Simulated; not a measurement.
# Li_Si in SiC (P6_3mc): charge-transition levels and formation energies

Wanted: the transition levels of a substitutional impurity in SiC (P6_3mc), from a cell of 108 host atoms with 1 Si taken out and 1 Li put in.

Method: place-levels on r2SCAN runs: charge-transition levels and formation energies with image-charge correction and potential alignment at the atomic sites; PAW set soft_1.

**What experiment says.**

For SiC, 6H (bulk crystal, literature), “Charge spill-out and work function of few-layer graphene on SiC(0001)” (2018, arxiv:1806.04908) quotes earlier work: band gap (indirect gap, experimental literature value) 3.03 eV [Literature value cited in passing in the theory part; temperature and measurement method …].

Most raw output is cut from this account.

### 1. The structure

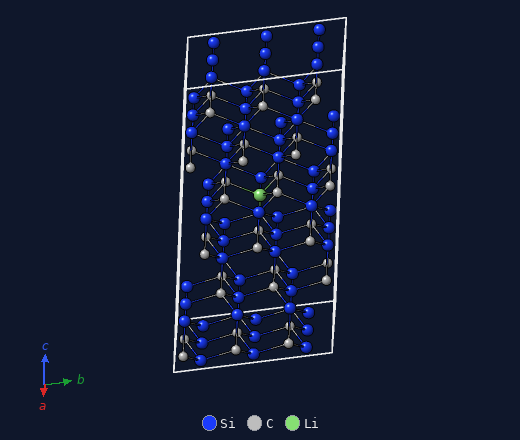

The starting structure, seen slightly off an axis (silicon blue, carbon light grey, lithium green). Some periodic images of atoms are drawn too.

The cell holds 108 atoms: 53 Si, 54 C and 1 Li. Its edges and angles: a = 9.236 Å, b = 9.236 Å, c = 15.108 Å, α = 90.0°, β = 90.0°, γ = 120.0°. It derives from SiC (space group P6_3mc). Nearest the centre at fractional (0.667, 0.667, 0.500): Li101 at 0.00 Å, C71 at 1.89 Å, C107 at 1.89 Å, C59 at 1.89 Å, C104 at 1.89 Å, Si77 at 3.08 Å, Si53 at 3.08 Å, Si5 at 3.08 Å.

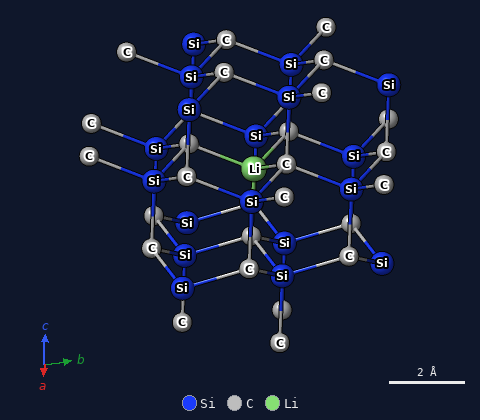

The atoms within 5 Å of the centre.

The host's dielectric constants go in as inputs: (7.09, 7.09, 7.35) for the electrons alone, (10.43, 10.43, 10.95) with the ions, computed on the host (DFPT, PBEsol, on the r2SCAN cell), and a cell off the functional's own equilibrium shifts the ionic part.

The cell's shortest repeat is 9.2 Å.

### 2. Charge states

Levels follow from differences of total energies between charge states, each relaxed by itself.

Random displacements of about 0.05 Å break the site symmetry at the start, so that the relaxation can reach a distorted minimum if there is one. Forces are taken at one point at (¼, ¼, ¼). The cell holds 2 electrons more than the neutral one, with a uniform background that keeps it neutral on the whole. The electron count is odd, so at least one spin is unpaired; this run locks the moment at 1 μB.

The sampling was tested on the host first: at the k-points planned (1x1x1 shifted 0.25 0.25 0.25) its energy lies -0.041 eV an atom from the dense-mesh value, a large miss, so this sampling is coarse for the host.

One state's input; the others differ in charge, spin, start and seed, and in occupations where the table says so.

File qm2_M1.relax/input.yaml:

```yaml
crystal:
  lattice:
    - [9.23599493, 0.0, 0.0]
    - [-4.61799746, 7.99860624, 0.0]
    - [0.0, 0.0, 15.1078644]
  atoms:
    - { symbol: Si, position: [0.11111111, 0.22222222, 0.8329854] }
    - { symbol: Si, position: [0.22222222, 0.11111111, 0.3329854] }
[... 2 atom lines left out ...]
    - { symbol: Si, position: [0.0, 0.0, 0.49972248] }
[... 17 atom lines left out ...]
    - { symbol: C, position: [0.22222222, 0.44444444, 0.54152848] }
[... 5 atom lines left out ...]
    - { symbol: Si, position: [0.0, 0.66666667, 0.49972248] }
[... 20 atom lines left out ...]
    - { symbol: Si, position: [0.55555556, 0.44444444, 0.3329854] }
    - { symbol: Si, position: [0.55555556, 0.44444444, 0.66650102] }
[... 1 atom line left out ...]
    - { symbol: Si, position: [0.33333333, 0.33333333, 0.49972248] }
[... 5 atom lines left out ...]
    - { symbol: C, position: [0.55555556, 0.44444444, 0.54152848] }
[... 2 atom lines left out ...]
    - { symbol: Si, position: [0.55555556, 0.77777778, 0.3329854] }
    - { symbol: Si, position: [0.55555556, 0.77777778, 0.66650102] }
[... 1 atom line left out ...]
    - { symbol: Si, position: [0.33333333, 0.66666667, 0.49972248] }
[... 5 atom lines left out ...]
    - { symbol: C, position: [0.55555556, 0.77777778, 0.54152848] }
[... 5 atom lines left out ...]
    - { symbol: Si, position: [0.66666667, 0.0, 0.49972248] }
[... 5 atom lines left out ...]
    - { symbol: C, position: [0.88888889, 0.11111111, 0.54152848] }
[... 5 atom lines left out ...]
    - { symbol: Si, position: [0.66666667, 0.33333333, 0.49972248] }
[... 5 atom lines left out ...]
    - { symbol: C, position: [0.88888889, 0.44444444, 0.54152848] }
[... 2 atom lines left out ...]
    - { symbol: Si, position: [0.88888889, 0.77777778, 0.3329854] }
    - { symbol: Si, position: [0.88888889, 0.77777778, 0.66650102] }
[... 1 atom line left out ...]
    - { symbol: Li, position: [0.66666667, 0.66666667, 0.49972248] }
[... 2 atom lines left out ...]
    - { symbol: C, position: [0.66666667, 0.66666667, 0.37436694] }
[... 2 atom lines left out ...]
    - { symbol: C, position: [0.88888889, 0.77777778, 0.54152848] }
    - { symbol: C, position: [0.77777778, 0.88888889, 0.04152848] }
  host:
    repeats: [3, 3, 1]
    atoms:
      - { symbol: Si, position: [0.33333333, 0.66666667, 0.8329854] }
      - { symbol: Si, position: [0.66666667, 0.33333333, 0.3329854] }
      # ... 10 more atoms of the perfect host
total_charge: -2
basis:
  ecutwfc: 500
  xc_grid: 2
hamiltonian:
  xc: r2scan
  pseudopotentials: { kind: paw, paw: { folder: soft_1 } }
kpoints:
  mp_grid: { grid: [1, 1, 1], shift: [0.25, 0.25, 0.25] }
magnetization:
  spin_polarized: true
  initial_magnetization: 1
  spin_locking: { lock_magnetization: hard }
scf:
  occupations: { method: fixed }
  max_iter: 60
output:
  forces: true
  charged_corrections:
    epsilon: [7.09, 7.09, 7.35]
    static_epsilon: [10.43, 10.43, 10.95]
    defect_position: [0.666667, 0.666667, 0.499722]
relax:
  f_tol: 0.02
  max_steps: 80
  random_displacement: { amplitude: 0.05, seed: 141 }
checkpoint:
  write: "../qm2_M1.relax.run"
  compress: false
  write_wavefunctions: true
  write_every: 100000
```

Command:

```bash
dft run input.yaml --threads 4 --pin off --max-ram 15073MiB --backend cpu --events-out ev --progress --plain --runs-dir out
```

The relaxed structure is kept and the sampling changed to a 2×2×2 shifted mesh.

The run of this state that the levels use, under r2SCAN:

File qm2_M1.point/input.yaml:

```yaml
crystal:
  checkpoint: "../qm2_M1.relax.run"
  host: checkpoint
total_charge: -2
basis:
  ecutwfc: 500
  xc_grid: 2
hamiltonian:
  xc: r2scan
  pseudopotentials: { kind: paw, paw: { folder: soft_1 } }
kpoints:
  mp_grid: { grid: [2, 2, 2], shift: [0.5, 0.5, 0.5] }
magnetization:
  spin_polarized: true
  initial_magnetization: 1
  spin_locking: { lock_magnetization: hard }
scf:
  occupations: { method: fermi_dirac, width: 0.01 }
  max_iter: 60
output:
  forces: true
  eigenvalues: true
  charged_corrections:
    epsilon: [7.09, 7.09, 7.35]
    static_epsilon: [10.43, 10.43, 10.95]
    defect_position: [0.666667, 0.666667, 0.499722]
  eigenstates: { localisation: true }
  populations: true
  efg: {}
  band_densities: [{ bands: [v1, v1] }, { bands: [c1, c1] }]
  write_density: true
  write_potential: true
  volumetric_format: npy
checkpoint:
  read: "../qm2_M1.relax.run"
  write: "../qm2_M1.point.run"
  compress: false
  write_wavefunctions: false
  write_every: 100000
```

Relaxations under r2SCAN at one point at (¼, ¼, ¼); times on 4 threads of Arm Neoverse V1, shared host:

```tsv
charge	moment (μB)	occupations	outcome	steps	largest displacement against the far atoms (Å)	time
−2	1	fixed	converged	6	0.20	9.8 min
−1	0	fixed	converged	6	0.21	5.1 min
−1	2	fixed	converged	8	0.20	12 min
0	1	fixed	converged	7	0.24	9.6 min
0	3	fixed	converged	8	0.21	11 min
+1	0	fixed	converged	7	0.26	4.5 min
+1	2	fixed	converged	7	0.23	11 min
```

Single points under r2SCAN at a 2×2×2 shifted mesh; times on 4 threads of Arm Neoverse V1, shared host:

```tsv
charge	moment (μB)	occupations	outcome	time
−2	1	fermi-dirac	converged	9.3 min
−1	0	fermi-dirac	converged	4 min
−1	2	fermi-dirac	converged	12 min
0	1	fermi-dirac	converged	8.9 min
0	3	fermi-dirac	converged	8.2 min
+1	0	fermi-dirac	converged	4 min
+1	2	fermi-dirac	converged	9 min
```

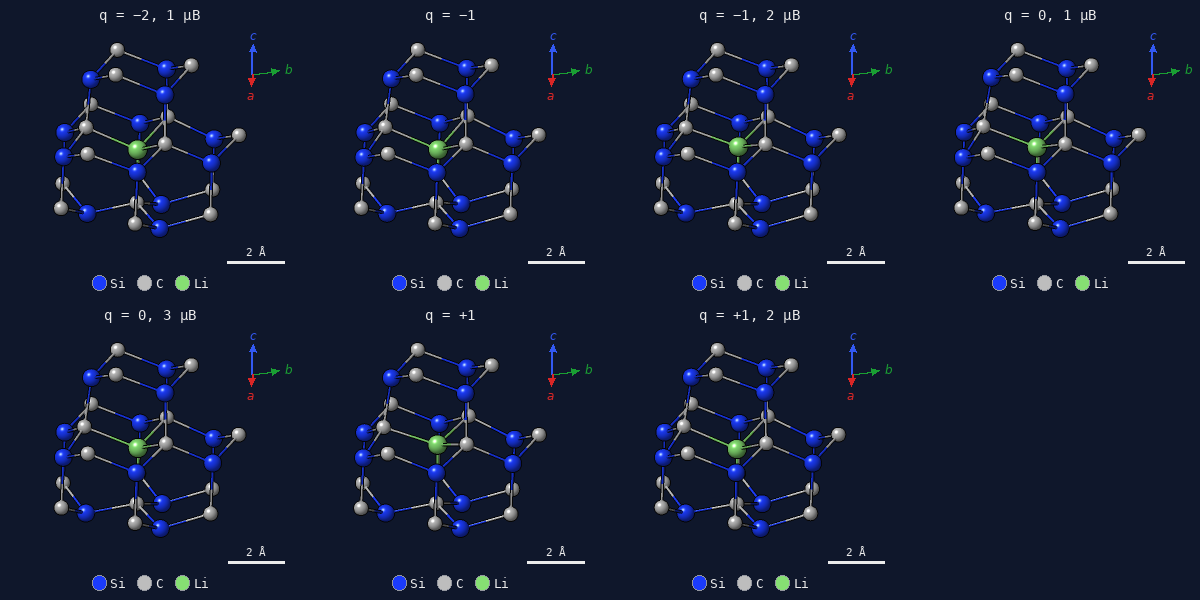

The structures near the centre after relaxation with r2SCAN, by charge.

Distances (Å) from Li101 to the nearest atoms after relaxation with r2SCAN:

```tsv
charge	moment (μB)	1.	2.	3.	4.	5.	6.
−2	1	C 1.98	C 2.00	C 2.01	C 2.14	Si 2.99	Si 2.99
−1	0	C 1.97	C 2.07	C 2.08	C 2.11	Si 3.00	Si 3.01
−1	2	C 1.99	C 2.00	C 2.08	C 2.13	Si 3.01	Si 3.01
0	1	C 2.03	C 2.07	C 2.10	C 2.11	Si 3.03	Si 3.04
0	3	C 2.07	C 2.07	C 2.07	C 2.09	Si 3.04	Si 3.04
+1	0	C 2.02	C 2.03	C 2.18	C 2.20	Si 2.96	Si 2.96
+1	2	C 2.08	C 2.08	C 2.08	C 2.20	Si 3.00	Si 3.00
```

### 3. Placing the levels, r2SCAN

A charged cell interacts with its images and the background, and its potential has another zero than the host's. place-levels removes the first by a point-charge model, screened by the static dielectric constant since the ions have relaxed around the charge, and the second by comparing potentials at atoms far from the defect.

The host is a run of the defect-free crystal in the same cutoffs, grids and k-points, so that basis and sampling errors cancel in part in the differences. The host is run in a cell of 12 atoms on a matching mesh. Its band edges are searched through the zone by a band path, so the gap is smaller than, or equal to, that on the mesh. Chemical potentials are energies per atom of Si (diamond) and Li (bcc), run with the same functional and cutoff.

File levels.point.yaml:

```yaml
host:
  run: host.point.run
states: [qm2_M1.point.run, qm1.point.run, qm1_M2.point.run, q0_M1.point.run, q0_M3.point.run, qp1.point.run, qp1_M2.point.run]
geometry_from:
  qm2_M1.point.run: qm2_M1.relax.run
  qm1.point.run: qm1.relax.run
  qm1_M2.point.run: qm1_M2.relax.run
  q0_M1.point.run: q0_M1.relax.run
  q0_M3.point.run: q0_M3.relax.run
  qp1.point.run: qp1.relax.run
  qp1_M2.point.run: qp1_M2.relax.run
  host.point.run: host.relax.run
chemical_potentials:
  Si:
    energy: -639.06578
    dataset: <sha256 of the dataset>
  Li:
    energy: -205.132397
    dataset: <sha256 of the dataset>
epsilon: [7.09, 7.09, 7.35]
static_epsilon: [10.43, 10.43, 10.95]
vertical:
  - { from: qm2_M1.point.run, to: qm2_M1.point_neutral.run }
  - { from: qm1.point.run, to: qm1.point_neutral.run }
  - { from: qm1_M2.point.run, to: qm1_M2.point_neutral.run }
  - { from: qp1.point.run, to: qp1.point_neutral.run }
  - { from: qp1_M2.point.run, to: qp1_M2.point_neutral.run }
```

Command:

```bash
dft place-levels levels.point.yaml -- --threads 4 --pin off --max-ram 15073MiB
```

The job ended after 1.1 s (4 threads of Arm Neoverse V1, shared host).

Levels between the charges placed, in eV above the valence top:

```tsv
	gap (eV)	(+1/0)	(0/−1)	(−1/−2)
r2SCAN	2.37	-0.02	0.80	1.31
```

Corrections by state:

```tsv
charge	moment (μB)	image terms and alignment (eV)	band filling (eV)	ε used	over the lowest of its charge, as the program ranks them, band filling apart (eV)
+1	2.0	0.008	-	principal values (10.43, 10.43, 10.95)	0.000
0	3.0	0.000	-	-	0.000
−1	2.0	0.291	-	principal values (10.43, 10.43, 10.95)	0.000
−2	1.0	0.886	-	principal values (10.43, 10.43, 10.95)	0.000
+1	0.0	-0.030	-	principal values (10.43, 10.43, 10.95)	0.356
0	1.0	0.000	-	-	0.067
−1	0.0	0.342	-	principal values (10.43, 10.43, 10.95)	0.320
```

The charged structures listed were also run neutral, and place-levels reads from each pair, by the potential or the spins, how wide the charge is by which they differ; that can be the carrier of either run.

```tsv
charge	rms radius (Å)	spread where it is widest against the cell (Å)	wide from (Å)	reading
+1	2.6	1.41	1.39	wide
−1	2.6	1.58	1.39	wide
−2	2.9	1.66	1.39	wide
```

The neutral runs of these pairs need not share the spin of the lowest neutral state, and very wide values only mean spread over the cell.

From the program's caveats on the states, each cut to its opening words:

- charge +1 (2 μB): it parts from the run at its places by a charge that spreads by about 1.4 Å along one vector (1.4 Å or more is wide), by its potential at epsilon [7.09, 7.09, [...]
- charge +1 (2 μB), 0 (3 μB), −1 (2 μB), −2 (1 μB), 0 (1 μB): flagged: stability check not made
- charge −1 (2 μB): it parts from the run at its places by a charge that spreads by about 1.6 Å along one vector (1.4 Å or more is wide), by its potential at epsilon [7.09, 7.09, [...]
- charge −1 (2 μB): the host's ions (past the first shell or, of a walk that freed a part, those that it held) aren't shown at rest: they stand up to 0.035 Å off their sites, 0.65 [...]
- charge −1 (2 μB): its sublattices stand up to 0.0086 Å off the host's, which by the two runs' forces adds about +0.01 eV to its energy against the host's, and moves the band [...]
- charge −2 (1 μB): it parts from the run at its places by a charge that spreads by about 1.7 Å along one vector (1.4 Å or more is wide), by its potential at epsilon [7.09, 7.09, [...]
- charge +1: it parts from the run at its places by a charge that spreads by about 2.8 Å along one vector (1.4 Å or more is wide), by its potential at epsilon [7.09, 7.09, [...]
- charge +1: the host's ions (past the first shell or, of a walk that freed a part, those that it held) aren't shown at rest: they stand up to 0.041 Å off their sites, 0.68 [...]
- charge −1: the host's ions (past the first shell or, of a walk that freed a part, those that it held) aren't shown at rest: they stand up to 0.046 Å off their sites, 0.69 [...]

Chemical potentials of the elements' reference phases, run alike. Formation energy by charge state (elemental references; gap 2.37 eV):

```tsv
charge	at valence top (eV)	at conduction bottom (eV)	correction included (eV)
+1	5.50	7.87	0.01
0	5.48	5.48	0.00
−1	6.28	3.91	0.29
−2	7.58	2.85	0.89
```

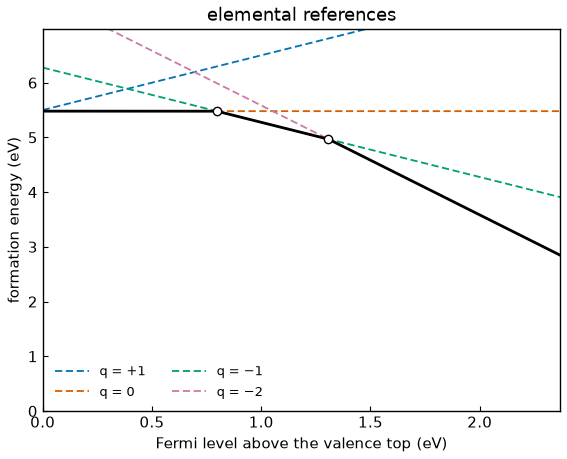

Formation energy against Fermi level; the thick line follows the lowest charge state and circles mark the transition levels.

Charge transition levels, in eV, zero at the valence-band top of the host:

```tsv
	conduction bottom	valence top
Li_Si	2.37	0.00
```

```tsv
	level	energy (eV)
Li_Si	(+1/0)	-0.02
Li_Si	(0/−1)	0.80
Li_Si	(−1/−2)	1.31
```

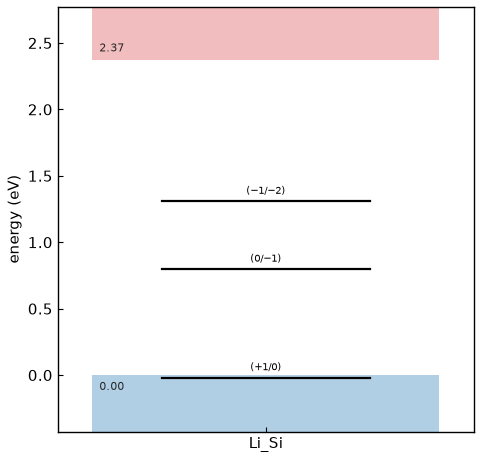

Charge transition levels. Shaded: valence and conduction bands.

### 4. The same at the relaxations' own k-points

The relaxations' own energies give the levels at their sampling, for comparison.

File levels.relax_mesh.yaml:

```yaml
host:
  run: host.relax.run
states: [qm2_M1.relax.run, qm1.relax.run, qm1_M2.relax.run, q0_M1.relax.run, q0_M3.relax.run, qp1.relax.run, qp1_M2.relax.run]
chemical_potentials:
  Si:
    energy: -639.06578
    dataset: <sha256 of the dataset>
  Li:
    energy: -205.132397
    dataset: <sha256 of the dataset>
```

Command:

```bash
dft place-levels levels.relax_mesh.yaml -- --threads 4 --pin off --max-ram 15073MiB
```

Run time: 0.32 s. Hardware: 4 threads.

Levels between neighbouring charges, in eV above the valence top:

```tsv
	gap (eV)	(+1/0)	(0/−1)	(−1/−2)
one point at (¼, ¼, ¼)	2.38	0.05	0.59	1.26
a 2×2×2 shifted mesh	2.37	-0.02	0.80	1.31
```

Going from one point at (¼, ¼, ¼) to a 2×2×2 shifted mesh moves the levels that carry no band-filling term by up to 0.21 eV and formation energies against the elements by up to 0.36 eV.

### 5. What came out

- gap of the host: 2.37 eV (r2SCAN)
- level (plus 1/0): 0.02 eV below the valence top
- level (0/minus 1): 0.80 eV above the valence top
- level (minus 1/minus 2): 1.31 eV above the valence top
- lowest of the charges placed, just above the valence top (0.02 eV): 0
- lowest of the charges placed, just below the conduction bottom (0.02 eV): −2
- lowest formation energy at mid-gap of the charges run, elemental references: 5.09 eV

Of the charges placed (−2, −1, 0 and +1), the lowest changes at 0.80 eV (0/−1) and 1.31 eV (−1/−2) above the valence top, in a gap of 2.37 eV. (+1/0) lies 0.02 eV from a band edge, less than the doubt on such levels. Charges below −2 were not placed, so these runs say nothing of levels that involve them. States placed: +1 at 2 μB and 0 μB; 0 at 3 μB and 1 μB; −1 at 2 μB and 0 μB; −2 at 1 μB. Other spin states or structures, where not listed, weren't placed. Li is taken at its element; compounds, which aren't counted here, bound the chemical potentials and would shift these formation energies. Going from one point at (¼, ¼, ¼) to a 2×2×2 shifted mesh moves the levels that carry no band-filling term by up to 0.21 eV and formation energies against the elements by up to 0.36 eV. Keep in mind: r2SCAN makes the gap too small and tends to spread out bound carriers; force components of up to 0.54 eV/Å remain in a run at the final settings.

Comparison with the measured values:

| quantity | measured | r2SCAN |
| --- | --- | --- |
| band gap (least gap of the host) (eV) | 3.03 | 2.37 (-0.66 eV) |

Measured values from arxiv:1806.04908 (2018).

Verdict: The band gap is off by -0.66 eV: a clear miss. Local and semilocal functionals usually give gaps below the measured ones. Zero-point and thermal motion shift the measured gap.

[Logs are printed without paths, hosts, clocks, repeated set-up lines and the standing remarks that a program may print on its own settings, such as how far it seeks lower states.]

[Hosts, paths, dates, database ids (printed as entryN), source tags and the programs' standing remarks are cut or masked in the printed files.]

[Where a table of states has a column of steps, it counts the stored structures, which are thinned; the runs took as many ionic steps or more.]

[A defect's name tells the site on which it was built; relaxed atoms can leave that site.]

[For some hosts the program warned that the k-mesh of the response run may be too coarse for force constants and the static dielectric constant; such warnings are not shown here.]
